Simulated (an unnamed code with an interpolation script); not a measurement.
# What G₀W₀ does to the density of states of SrTiO₃

Tausonite (SrTiO₃) (space group Pm3̄m, No. 221); a = 3.905 Å. LDA levels and G₀W₀ quasiparticle levels, both computed with an electronic-structure code and interpolated to a dense mesh through Wannier functions; each level is drawn as a Gaussian (σ = 0.21 eV), and only the bands next to the gap are shown, the empty ones as far up as the interpolation can be trusted.

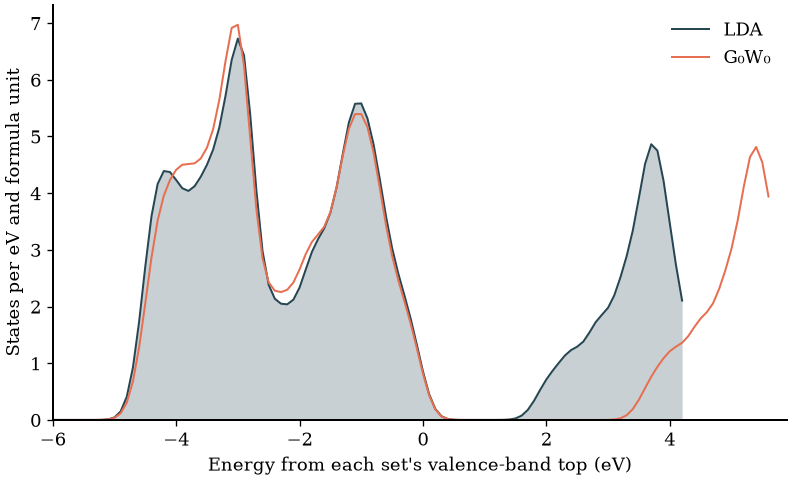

The quasiparticle correction widens the gap from 1.77 to 3.46 eV. The filled bands in the plot are 4.73 eV wide in LDA and 4.80 eV in G₀W₀. With larger bases and denser meshes the G₀W₀ gap would still shift a little. It also depends on the LDA levels that it starts from.

Wall times in the study that this comes from, which may hold more runs than are used here (LDA, SrTiO3, 5 atoms, k-mesh 4×4×4, cutoff 420 eV), all on 1 × NVIDIA H100 80GB HBM3 (shared by up to 6 runs) with 3 threads of AMD EPYC 7R13 (Zen 3), shared host:

| run | empty bands | screening cutoff | frequencies | wall time |
| --- | --- | --- | --- | --- |
| SCF and Wannier overlaps | – | – | – | 14 s |
| G0W0 | 273 | 160 eV | contour deformation | 13 s |
